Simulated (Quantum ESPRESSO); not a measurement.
# Carriers in Rb2Te, part 4 of 5

How do electrons and holes move in Rb2Te? Find the band edges, their curvature and the transport coefficients against doping.

Quantum ESPRESSO 7.5; DFT LDA, scalar-relativistic, plane waves, GBRV ultrasoft pseudopotentials.

So far, gap on the ground-state mesh (eV): step 2 (a first look on a coarse mesh) 1.65; step 3 (relaxing the structure) 1.81. The relaxed cell has a = 8.261 Å (conventional setting).

### Step 5. Band mesh and path

A mesh of 12×12×12 points at fixed density shows where the extrema lie and feeds the interpolation.

Contents of nscf.in:

```
 &control
  verbosity = 'high'
    calculation='nscf',
    prefix='x',
    outdir='./tmp',
    pseudo_dir='./pseudo',
 /
 &system
  nbnd = 21
    ibrav=0,
    nat=3,
    ntyp=2,
    ecutwfc=40.0,
    ecutrho=240.0,
    occupations='fixed',
 /
 &electrons
  diago_full_acc = .true.
  diago_thr_init = 1.0d-9
    conv_thr=1.0d-12,
    mixing_beta=0.7,
    electron_maxstep=100,
 /
ATOMIC_SPECIES
 Rb     85.4678  Rb.upf
 Te    127.6000  Te.upf
CELL_PARAMETERS angstrom
     0.000000000    4.130512711    4.130512711
     4.130512711    0.000000000    4.130512711
     4.130512711    4.130512711    0.000000000
ATOMIC_POSITIONS crystal
 Rb     0.250000000   0.250000000   0.250000000
 Rb     0.750000000   0.750000000   0.750000000
 Te     0.000000000   0.000000000   0.000000000
K_POINTS automatic
 12 12 12 0 0 0
```

The run is started by

```sh
$ OMP_NUM_THREADS=1 mpirun -n 4 pw.x -nk 4 -in nscf.in > nscf.out
```

Log:

```text
[banner, memory and clock lines left out]
Program PWSCF v.7.5

     Atomic positions and unit cell read from directory:
     ./tmp/x.save/

     Message from routine setup:
     using ibrav=0 with symmetry is DISCOURAGED, use correct ibrav instead

     G-vector sticks info

     bravais-lattice index     =            0
     lattice parameter (alat)  =      11.0387  a.u.
     unit-cell volume          =     951.1269 (a.u.)^3
     number of atoms/cell      =            3
     number of atomic types    =            2
     number of electrons       =        24.00
     number of Kohn-Sham states=           21
     kinetic-energy cutoff     =      40.0000  Ry
     charge density cutoff     =     240.0000  Ry
     Exchange-correlation= SLA  PZ   NOGX NOGC
                           (   1   1   0   0   0   0   0)

     celldm(1)=  11.038697  celldm(2)=   0.000000  celldm(3)=   0.000000
     celldm(4)=   0.000000  celldm(5)=   0.000000  celldm(6)=   0.000000

     crystal axes: (cart. coord. in units of alat)
               a(1) = (   0.000000   0.707107   0.707107 )
               a(2) = (   0.707107   0.000000   0.707107 )
               a(3) = (   0.707107   0.707107   0.000000 )

     reciprocal axes: (cart. coord. in units 2 pi/alat)
               b(1) = ( -0.707107  0.707107  0.707107 )
               b(2) = (  0.707107 -0.707107  0.707107 )
               b(3) = (  0.707107  0.707107 -0.707107 )

     PseudoPot. # 1 for Rb read from file:
     ./pseudo/Rb.upf
     Pseudo is Ultrasoft + core correction, Zval =  9.0
     Using radial grid of  881 points,  6 beta functions with:
                l(1) =   0
                l(2) =   0
                l(3) =   1
                l(4) =   1
                l(5) =   2
                l(6) =   2
     Q(r) pseudized with  8 coefficients,  rinner =    1.900   1.900   1.900
                                                       1.900   1.900

     PseudoPot. # 2 for Te read from file:
     ./pseudo/Te.upf
     Pseudo is Ultrasoft + core correction, Zval =  6.0
     Using radial grid of  891 points,  5 beta functions with:
                l(1) =   0
                l(2) =   0
                l(3) =   1
                l(4) =   1
                l(5) =   2
     Q(r) pseudized with  6 coefficients,  rinner =    1.800   1.800   1.800
                                                       1.800   1.800

     atomic species   valence    mass     pseudopotential
     Rb                9.00    85.46780     Rb( 1.00)
     Te                6.00   127.60000     Te( 1.00)

     48 Sym. Ops., with inversion, found

   Cartesian axes

     site n.     atom                  positions (alat units)
         1        Rb     tau(   1) = (   0.3535534   0.3535534   0.3535534  )
         2        Rb     tau(   2) = (   1.0606602   1.0606602   1.0606602  )
         3        Te     tau(   3) = (   0.0000000   0.0000000   0.0000000  )

   Crystallographic axes

     site n.     atom                  positions (cryst. coord.)
         1        Rb     tau(   1) = (  0.2500000  0.2500000  0.2500000  )
         2        Rb     tau(   2) = (  0.7500000  0.7500000  0.7500000  )
         3        Te     tau(   3) = (  0.0000000  0.0000000  0.0000000  )

     number of k points=    72
                       cart. coord. in units 2pi/alat
        k(    1) = (   0.0000000   0.0000000   0.0000000), wk =   0.0011574
        k(    2) = (   0.0589256   0.0589256  -0.0589256), wk =   0.0092593
        k(    3) = (   0.1178511   0.1178511  -0.1178511), wk =   0.0092593
        k(    4) = (   0.1767767   0.1767767  -0.1767767), wk =   0.0092593
        k(    5) = (   0.2357023   0.2357023  -0.2357023), wk =   0.0092593
        k(    6) = (   0.2946278   0.2946278  -0.2946278), wk =   0.0092593
        [...]

                       cryst. coord.
        k(    1) = (   0.0000000   0.0000000   0.0000000), wk =   0.0011574
        k(    2) = (   0.0000000   0.0000000   0.0833333), wk =   0.0092593
        k(    3) = (   0.0000000   0.0000000   0.1666667), wk =   0.0092593
        k(    4) = (   0.0000000   0.0000000   0.2500000), wk =   0.0092593
        k(    5) = (   0.0000000   0.0000000   0.3333333), wk =   0.0092593
        k(    6) = (  -0.0000000  -0.0000000   0.4166667), wk =   0.0092593
        [...]

     Dense  grid:    59679 G-vectors     FFT dimensions: (  60,  60,  60)

     Smooth grid:    32647 G-vectors     FFT dimensions: (  45,  45,  45)

     Dynamical RAM for                 wfc:       1.30 MB

     Dynamical RAM for     wfc (w. buffer):       1.30 MB

     Dynamical RAM for           str. fact:       1.82 MB

     Dynamical RAM for           local pot:       0.00 MB

     Dynamical RAM for          nlocal pot:       3.04 MB

     Dynamical RAM for                qrad:       2.49 MB

     Dynamical RAM for          rho,v,vnew:       7.68 MB

     Dynamical RAM for           G-vectors:       3.66 MB

     Dynamical RAM for          h,s,v(r/c):       0.08 MB

     Dynamical RAM for          <psi|beta>:       0.02 MB

     Dynamical RAM for                 psi:       2.60 MB

     Dynamical RAM for                hpsi:       2.60 MB

     Dynamical RAM for                spsi:       2.60 MB

     Dynamical RAM for      wfcinit/wfcrot:       2.61 MB

     Dynamical RAM for           addusdens:      43.48 MB

     The potential is recalculated from file :
     ./tmp/x.save/charge-density

     negative rho (up, down):  1.261E-01 0.000E+00
     Starting wfcs are   24 randomized atomic wfcs

     Band Structure Calculation
     Davidson diagonalization with overlap

     Computing kpt #:     1  of    18 on this pool

     Computing kpt #:     2  of    18 on this pool

     Computing kpt #:     3  of    18 on this pool

     Computing kpt #:     4  of    18 on this pool

     Computing kpt #:     5  of    18 on this pool

     Computing kpt #:     6  of    18 on this pool

     Computing kpt #:     7  of    18 on this pool

     Computing kpt #:     8  of    18 on this pool

     Computing kpt #:     9  of    18 on this pool

     Computing kpt #:    10  of    18 on this pool

     Computing kpt #:    11  of    18 on this pool

     Computing kpt #:    12  of    18 on this pool

     Computing kpt #:    13  of    18 on this pool

     Computing kpt #:    14  of    18 on this pool

     Computing kpt #:    15  of    18 on this pool

     Computing kpt #:    16  of    18 on this pool

     Computing kpt #:    17  of    18 on this pool

     Computing kpt #:    18  of    18 on this pool

     ethr =  1.00E-09,  avg # of iterations = 36.7

     End of band structure calculation

          k = 0.0000 0.0000 0.0000 (  4015 PWs)   bands (ev):

   -23.5937 -23.5345  -7.8343  -7.8343  -7.8343  -7.5850  -7.5850  -7.5850
    -6.1014   2.3213   2.3213   2.3213   4.4497   6.8348   6.8348   9.1492
     9.1492   9.1492   9.5597   9.5597   9.5597

          k = 0.0589 0.0589-0.0589 (  4035 PWs)   bands (ev):

   -23.5926 -23.5355  -7.8333  -7.8308  -7.8308  -7.6065  -7.5900  -7.5900
    -6.0752   2.2634   2.3333   2.3333   4.6077   6.8504   6.8504   8.9047
     9.1685   9.1685   9.4237   9.5342   9.5342

          k = 0.1179 0.1179-0.1179 (  4047 PWs)   bands (ev):

   -23.5895 -23.5383  -7.8331  -7.8203  -7.8203  -7.6586  -7.6043  -7.6043
    -6.0077   2.1431   2.3665   2.3665   5.0073   6.8993   6.8993   8.4643
     9.0031   9.1708   9.1708   9.4991   9.4991

          k = 0.1768 0.1768-0.1768 (  4050 PWs)   bands (ev):

   -23.5847 -23.5429  -7.8440  -7.8032  -7.8032  -7.7109  -7.6266  -7.6266
    -5.9238   2.0367   2.4127   2.4127   5.5020   6.9844   6.9844   7.9999
     8.6171   9.0838   9.0838   9.4724   9.4724

     [... levels at further points cut ...]
          k =-0.7071 0.3536 0.0000 (  4056 PWs)   bands (ev):

   -23.5632 -23.5632  -8.1220  -7.9340  -7.7298  -7.7298  -7.5270  -7.5232
    -5.7204   2.1462   2.1462   2.6320   5.5982   7.1888   7.1888   8.0564
     8.6828   8.6828   9.5335   9.7384  10.8169

     highest occupied, lowest unoccupied level (ev):     2.6417    4.4497

     XML data file, pseudopotentials, collected wavefunctions
```

Wall time 19 s (4 MPI ranks of Arm Neoverse V2, shared host); peak memory 0.1 GiB; 76 s of CPU time.

Numbers from this step:

| Property | Result |
| --- | --- |
| gap on the band mesh | 1.808 eV |

### Step 6. Bands along a path

The levels are followed along a path through the zone.

A path through the symmetry points, for the eye.

bands.in, as its differences from nscf.in of step 5:

```diff
@@ -2,3 +2,3 @@
   verbosity = 'high'
-    calculation='nscf',
+    calculation='bands',
     prefix='x',
@@ -34,3 +34,12 @@
  Te     0.000000000   0.000000000   0.000000000
-K_POINTS automatic
- 12 12 12 0 0 0
+K_POINTS crystal
+ 50
+   0.000000000  0.000000000  0.000000000 1
+   0.062500000  0.000000000  0.062500000 1
+   0.125000000  0.000000000  0.125000000 1
+   0.187500000  0.000000000  0.187500000 1
+   0.250000000  0.000000000  0.250000000 1
+   0.312500000  0.000000000  0.312500000 1
+   0.375000000  0.000000000  0.375000000 1
+   0.437500000  0.000000000  0.437500000 1
+      [... 42 more points cut here ...]
```

The run is started by

```sh
$ OMP_NUM_THREADS=1 mpirun -n 4 pw.x -nk 4 -in bands.in > bands.out
```

Log:

```text
[banner, memory and clock lines left out]
Program PWSCF v.7.5

     Atomic positions and unit cell read from directory:
     ./tmp/x.save/

     Message from routine setup:
     using ibrav=0 with symmetry is DISCOURAGED, use correct ibrav instead

     G-vector sticks info

     bravais-lattice index     =            0
     lattice parameter (alat)  =      11.0387  a.u.
     unit-cell volume          =     951.1269 (a.u.)^3
     number of atoms/cell      =            3
     number of atomic types    =            2
     number of electrons       =        24.00
     number of Kohn-Sham states=           21
     kinetic-energy cutoff     =      40.0000  Ry
     charge density cutoff     =     240.0000  Ry
     Exchange-correlation= SLA  PZ   NOGX NOGC
                           (   1   1   0   0   0   0   0)

     celldm(1)=  11.038697  celldm(2)=   0.000000  celldm(3)=   0.000000
     celldm(4)=   0.000000  celldm(5)=   0.000000  celldm(6)=   0.000000

     crystal axes: (cart. coord. in units of alat)
               a(1) = (   0.000000   0.707107   0.707107 )
               a(2) = (   0.707107   0.000000   0.707107 )
               a(3) = (   0.707107   0.707107   0.000000 )

     reciprocal axes: (cart. coord. in units 2 pi/alat)
               b(1) = ( -0.707107  0.707107  0.707107 )
               b(2) = (  0.707107 -0.707107  0.707107 )
               b(3) = (  0.707107  0.707107 -0.707107 )

     PseudoPot. # 1 for Rb read from file:
     ./pseudo/Rb.upf
     Pseudo is Ultrasoft + core correction, Zval =  9.0
     Using radial grid of  881 points,  6 beta functions with:
                l(1) =   0
                l(2) =   0
                l(3) =   1
                l(4) =   1
                l(5) =   2
                l(6) =   2
     Q(r) pseudized with  8 coefficients,  rinner =    1.900   1.900   1.900
                                                       1.900   1.900

     PseudoPot. # 2 for Te read from file:
     ./pseudo/Te.upf
     Pseudo is Ultrasoft + core correction, Zval =  6.0
     Using radial grid of  891 points,  5 beta functions with:
                l(1) =   0
                l(2) =   0
                l(3) =   1
                l(4) =   1
                l(5) =   2
     Q(r) pseudized with  6 coefficients,  rinner =    1.800   1.800   1.800
                                                       1.800   1.800

     atomic species   valence    mass     pseudopotential
     Rb                9.00    85.46780     Rb( 1.00)
     Te                6.00   127.60000     Te( 1.00)

     48 Sym. Ops., with inversion, found

   Cartesian axes

     site n.     atom                  positions (alat units)
         1        Rb     tau(   1) = (   0.3535534   0.3535534   0.3535534  )
         2        Rb     tau(   2) = (   1.0606602   1.0606602   1.0606602  )
         3        Te     tau(   3) = (   0.0000000   0.0000000   0.0000000  )

   Crystallographic axes

     site n.     atom                  positions (cryst. coord.)
         1        Rb     tau(   1) = (  0.2500000  0.2500000  0.2500000  )
         2        Rb     tau(   2) = (  0.7500000  0.7500000  0.7500000  )
         3        Te     tau(   3) = (  0.0000000  0.0000000  0.0000000  )

     number of k points=    50
                       cart. coord. in units 2pi/alat
        k(    1) = (   0.0000000   0.0000000   0.0000000), wk =   0.0400000
        k(    2) = (   0.0000000   0.0883883   0.0000000), wk =   0.0400000
        k(    3) = (   0.0000000   0.1767767   0.0000000), wk =   0.0400000
        k(    4) = (  -0.0000000   0.2651650   0.0000000), wk =   0.0400000
        k(    5) = (   0.0000000   0.3535534   0.0000000), wk =   0.0400000
        k(    6) = (   0.0000000   0.4419417  -0.0000000), wk =   0.0400000
        [...]

                       cryst. coord.
        k(    1) = (   0.0000000   0.0000000   0.0000000), wk =   0.0400000
        k(    2) = (   0.0625000   0.0000000   0.0625000), wk =   0.0400000
        k(    3) = (   0.1250000   0.0000000   0.1250000), wk =   0.0400000
        k(    4) = (   0.1875000   0.0000000   0.1875000), wk =   0.0400000
        k(    5) = (   0.2500000   0.0000000   0.2500000), wk =   0.0400000
        k(    6) = (   0.3125000   0.0000000   0.3125000), wk =   0.0400000
        [...]

     Dense  grid:    59679 G-vectors     FFT dimensions: (  60,  60,  60)

     Smooth grid:    32647 G-vectors     FFT dimensions: (  45,  45,  45)

     Dynamical RAM for                 wfc:       1.30 MB

     Dynamical RAM for     wfc (w. buffer):       1.30 MB

     Dynamical RAM for           str. fact:       1.82 MB

     Dynamical RAM for           local pot:       0.00 MB

     Dynamical RAM for          nlocal pot:       3.04 MB

     Dynamical RAM for                qrad:       2.49 MB

     Dynamical RAM for          rho,v,vnew:       7.68 MB

     Dynamical RAM for           G-vectors:       3.66 MB

     Dynamical RAM for          h,s,v(r/c):       0.08 MB

     Dynamical RAM for          <psi|beta>:       0.02 MB

     Dynamical RAM for                 psi:       2.60 MB

     Dynamical RAM for                hpsi:       2.60 MB

     Dynamical RAM for                spsi:       2.60 MB

     Dynamical RAM for      wfcinit/wfcrot:       2.61 MB

     Dynamical RAM for           addusdens:      43.48 MB

     The potential is recalculated from file :
     ./tmp/x.save/charge-density

     negative rho (up, down):  1.261E-01 0.000E+00
     Starting wfcs are   24 randomized atomic wfcs

     Band Structure Calculation
     Davidson diagonalization with overlap

     Computing kpt #:     1  of    13 on this pool

     Computing kpt #:     2  of    13 on this pool

     Computing kpt #:     3  of    13 on this pool

     Computing kpt #:     4  of    13 on this pool

     Computing kpt #:     5  of    13 on this pool

     Computing kpt #:     6  of    13 on this pool

     Computing kpt #:     7  of    13 on this pool

     Computing kpt #:     8  of    13 on this pool

     Computing kpt #:     9  of    13 on this pool

     Computing kpt #:    10  of    13 on this pool

     Computing kpt #:    11  of    13 on this pool

     Computing kpt #:    12  of    13 on this pool

     Computing kpt #:    13  of    13 on this pool

     ethr =  1.00E-09,  avg # of iterations = 35.3

     End of band structure calculation

          k = 0.0000 0.0000 0.0000 (  4015 PWs)   bands (ev):

   -23.5937 -23.5345  -7.8343  -7.8343  -7.8343  -7.5850  -7.5850  -7.5850
    -6.1014   2.3213   2.3213   2.3213   4.4497   6.8348   6.8348   9.1492
     9.1492   9.1492   9.5597   9.5597   9.5597

          k = 0.0000 0.0884 0.0000 (  4035 PWs)   bands (ev):

   -23.5929 -23.5353  -7.8372  -7.8372  -7.8225  -7.6121  -7.5834  -7.5834
    -6.0816   2.2695   2.3339   2.3339   4.5703   6.8277   6.8621   9.0727
     9.1040   9.1040   9.3585   9.5982   9.5982

          k = 0.0000 0.1768 0.0000 (  4047 PWs)   bands (ev):

   -23.5906 -23.5373  -7.8452  -7.8452  -7.7885  -7.6852  -7.5787  -7.5787
    -6.0287   2.1464   2.3697   2.3697   4.8947   6.7780   6.9428   8.8665
     8.9557   9.0138   9.0138   9.6629   9.6629

          k =-0.0000 0.2652 0.0000 (  4056 PWs)   bands (ev):

   -23.5873 -23.5404  -7.8571  -7.8571  -7.7861  -7.7371  -7.5716  -7.5716
    -5.9580   2.0071   2.4229   2.4229   5.3460   6.6457   7.0739   8.2709
     8.9305   8.9305   8.9795   9.6917   9.6917

     [... levels at further points cut ...]
          k = 0.0000 0.7071 0.0000 (  4088 PWs)   bands (ev):

   -23.5729 -23.5533  -8.1452  -7.9066  -7.9066  -7.5420  -7.5420  -7.5081
    -5.7259   1.7002   2.6417   2.6417   5.4342   6.5069   7.9086   8.5252
     8.9395   8.9395   9.3787   9.3787   9.4561

     XML data file, pseudopotentials, collected wavefunctions
```

It took 13 s on 4 MPI ranks; peak memory 0.1 GiB.

The electronic bands at the labelled points (eV, zero at the Fermi or highest occupied level of the dense run; v1 is the highest filled band, c1 the lowest empty one):

```csv
point,v3,v2,v1,c1,c2,c3,c4
Γ,-0.32,-0.32,-0.32,1.81,4.19,4.19,6.51
X,-0.94,0.00,0.00,2.79,3.87,5.27,5.88
U,-0.70,-0.25,-0.04,2.97,4.17,5.27,5.41
jump to K,-0.70,-0.25,-0.04,2.97,4.17,5.27,5.41
Γ,-0.32,-0.32,-0.32,1.81,4.19,4.19,6.51
L,-0.70,-0.13,-0.13,3.85,4.05,4.61,4.61
W,-0.49,-0.49,-0.01,2.96,4.55,4.55,5.42
X,-0.94,0.00,0.00,2.79,3.87,5.27,5.88
```

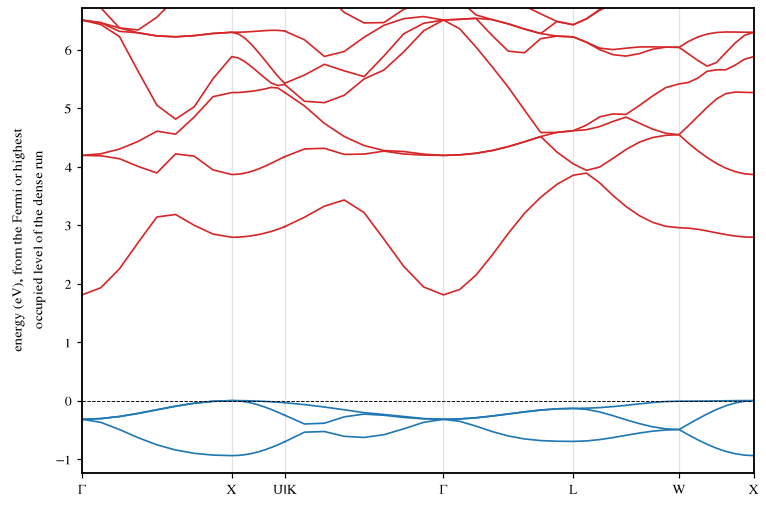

Electronic bands along the path; lines of filled and empty bands in two colours.

On this path the gap is indirect, 1.81 eV, with the valence top at X and the conduction bottom at Γ. The least direct gap is 2.13 eV.

[end of part 4 of 5]

[Launcher and loader lines and one remark on files are left out of these logs.]

[Logs are printed without paths, hosts, clocks, repeated set-up lines and the standing remarks that a program may print on its own settings, such as how far it seeks lower states.]

[Hosts, paths, dates, database ids (printed as entryN), source tags and the programs' standing remarks are cut or masked in the printed files.]
